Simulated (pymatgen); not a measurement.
# Simulated X-ray powder pattern of Ga₂CdSe₄

Ga₂CdSe₄ is tetragonal, space group I4̄ (No. 82). What is shown is a simulation from the crystal structure: Co Kα radiation (1.7903 Å), from 5° to 50°, kinematic theory, B factors of 0.6 to 0.9 Å². Lines under 0.5 % of the strongest are left out.

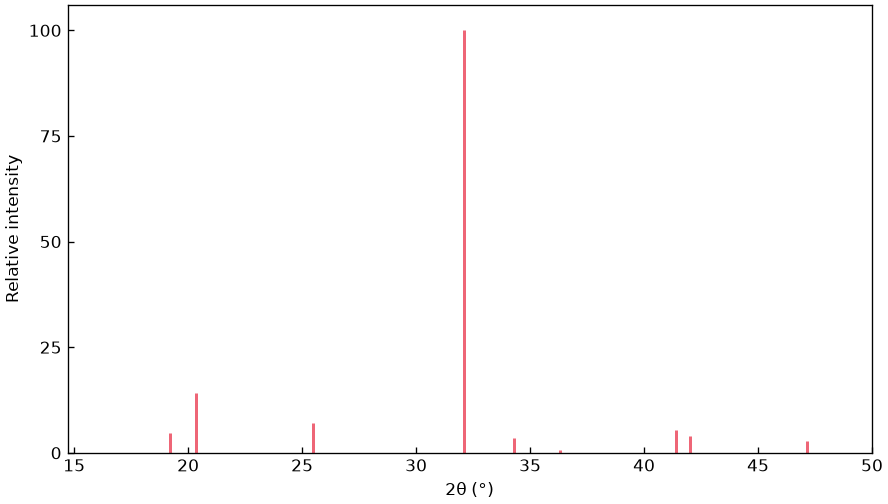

## Questions

1. How many lines reach a fifth of the strongest?
2. Which spacing of lattice planes gives the strongest line?
3. (110) stands at 25.47° and (002) at 19.21°. What are a and c of this tetragonal cell?
4. Where would the line at 20.36° stand with Cr Kα radiation (2.291 Å)?

## Answers

1. None but the strongest itself.
2. d = λ / (2 sin θ) = 1.7903 / (2 × sin 16.050°) = 3.238 Å; the planes are (112).
3. (110) gives a = d√(h² + k²) = 4.061 × 1.414 = 5.74 Å; (002) gives c = 2d = 2 × 5.365 = 10.73 Å.
4. The spacing stays at 5.063 Å, so sin θ = 2.291 / (2 × 5.063) = 0.2262 and 2θ = 26.2°.

Cost of the run (pymatgen, X-ray powder pattern, CdGa2Se4): 1.1 s of wall time on 1 thread of Arm Neoverse V2, shared host.
